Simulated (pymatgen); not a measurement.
# What a change of the lattice constants does to the lines of ZnGa₂S₄

ZnGa₂S₄ (space group Fd3̄m, No. 227); a = 10.212 Å (computed by DFT). Kinematic patterns for Cu Kα radiation (1.5418 Å), computed for this cell and for copies with all axes scaled by −1.0 % and +2.0 %.

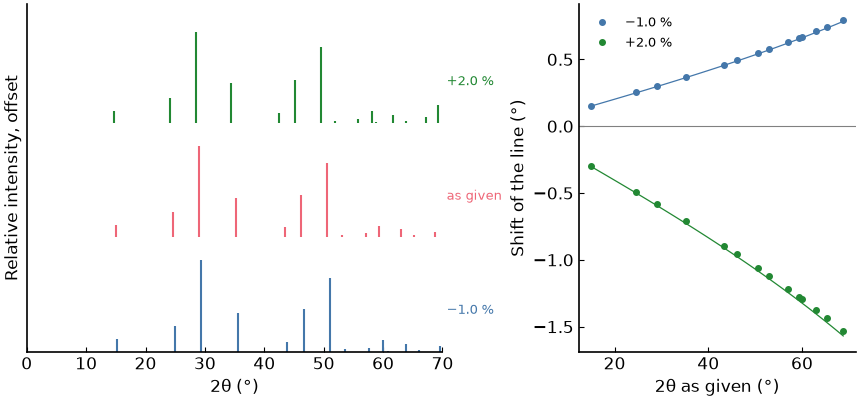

When every axis grows by 2.0 %, (111) at 15.03° moves by −0.30° and (642) at 68.80° by −1.53°. Differentiating Bragg's law gives Δ(2θ) = −2 tan θ · Δd/d (the curves on the right), so the same strain shifts lines at high angles most. That's why lattice constants are best taken from them. Whether ZnGa₂S₄ takes this structure at room conditions isn't tested here.

Measured cost of the runs behind these results (pymatgen, X-ray powder pattern, ZnGa2S4): 3 runs, 1.5 to 1.6 s each, on 1 thread of Arm Neoverse V2, shared host.
